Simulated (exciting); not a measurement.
# The W L₃ edge of WN₂ from the Bethe–Salpeter equation

WN₂ in the hexagonal space group P6₃/mmc, a = 2.923 Å and c = 7.761 Å. The absorbing W atom has six N at 2.09 Å as nearest neighbours. The all-electron program exciting solved the Bethe–Salpeter equation for the W L₃ edge on LDA bands, with 32 empty bands on 5 × 5 × 2 k-points and a Lorentzian half width of 2.49 eV. The legend names which part of the interaction between the excited electron and the core hole is kept.

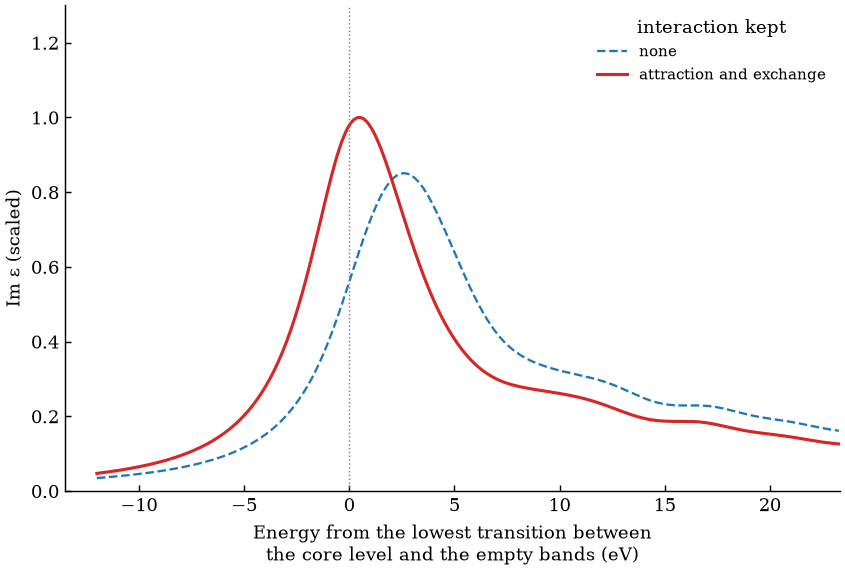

In the range drawn the curve without any interaction is highest at 2.6 eV, the one with the full interaction at 0.5 eV. Of the absorption drawn, the part below 3 eV rises from 38 to 55 %: the attraction between the electron and the hole moves weight down. The first bright line lies 0.4 eV below the plot's zero: there the electron is bound to the core hole, though the broadening merges the line with its neighbours. On 50 k-points such energies aren't converged. Fine structure above the first lines is partly a ripple of the mesh. The computed onset is no measured edge energy, so only energy differences are shown. The run says nothing on whether this crystal structure is the stable one.

Wall times in the study that this comes from, which may hold more runs than are used here (exciting, LDA, LAPW, WN2, 6 atoms), on shared hosts:

| run | k-mesh | empty bands | hardware | runs | wall time |
| --- | --- | --- | --- | --- | --- |
| SCF | 6×6×2 | – | 4 MPI ranks of Intel Xeon at 2.70GHz | 2 | 2.2 to 2.9 min each |
| core-level BSE | 5×5×2 | 32 | 4 MPI ranks of Intel Xeon at 2.70GHz | 1 | 30 min |
| independent-particle core spectrum, from stored matrix elements | 5×5×2 | 32 | 4 threads of Intel Xeon at 2.70GHz | 1 | 3 s |

Each time is that of one step. Some steps read the files of earlier runs, which need not all be listed here.
